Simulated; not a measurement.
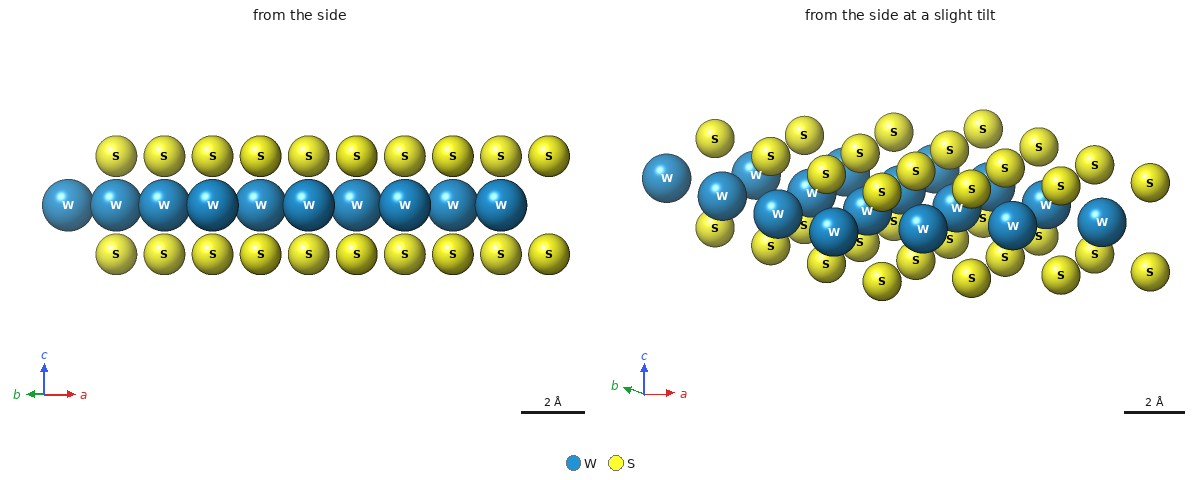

A spheres-only picture of a periodic sheet, seen from the side and from the side at a slight tilt. The surface normal points up in side views; the vacuum is left out. 4×4 cells are drawn in the plane, with atoms at the edges repeated.

The cell holds 1 W, 2 S.

### With which atoms do the two faces end?

The top face ends in S, the bottom face in S. The two faces are alike.

### What is the slab's thickness, atom centre to atom centre?

About 3.1 Å from the lowest to the highest atom.

### What layers make up the slab, from top to bottom?

Three planes: S / W / S.

The cell started as a structure listed in the Materials Project. The cell was then strained or its atoms displaced on purpose. A calculation with the program used it as input.

At this level of theory the run's own cell isn't at rest (forces up to 0.6 eV/Å), so its distances can differ from those at equilibrium, the more so the softer the solid.

Time and hardware: the LDA single point behind this (3 atoms in its input) took 8.7 s on one thread of Intel Xeon at 2.7 GHz, with a peak memory of 0.38 GiB. The host was shared with other jobs. The program was a development build.
